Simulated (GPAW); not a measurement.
# BaTe: electron bands

BaTe in the cubic space group Fm3̄m; a = 6.986 Å. The plot shows bands calculated in GPAW with the PBE functional (a plane-wave cutoff of 450 eV). Dots are the computed points. Zero is the top of the valence band.

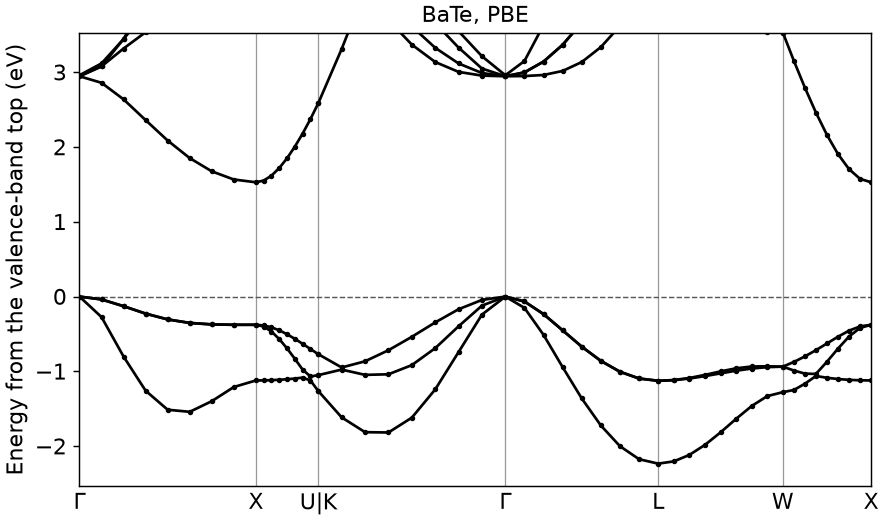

On the lines shown, the highest filled state is at Γ, the lowest empty one at X. The gap between them is 1.53 eV and indirect; the smallest vertical gap is 1.91 eV, at X. The uppermost set of filled bands, three in number, spans 2.2 eV on these lines. Gaps from PBE tend to fall short of measured ones, often by a third or more. No spin–orbit coupling is included, which for Te changes the bands noticeably.

| point | highest filled (eV) | lowest empty (eV) | difference (eV) |
| --- | --- | --- | --- |
| Γ | 0.00 | 2.95 | 2.95 |
| X | −0.38 | 1.53 | 1.91 |
| U | −0.77 | 2.58 | 3.36 |
| K | −0.77 | 2.58 | 3.36 |
| L | −1.13 | 4.21 | 5.33 |
| W | −0.94 | 3.53 | 4.47 |

Some of these levels lie outside the frame of the plot.

Wall times in the study that this comes from, which may hold more runs than are used here (GPAW, PBE, BaTe, 2 atoms, cutoff 450 eV), all on 4 MPI ranks of Arm Neoverse V2, shared host:

| run | k-mesh | wall time |
| --- | --- | --- |
| SCF | 6×6×6 | 4.7 s |
| bands | – | 7.2 s |

Each time is that of one step. Some steps read the files of earlier runs, which need not all be listed here.
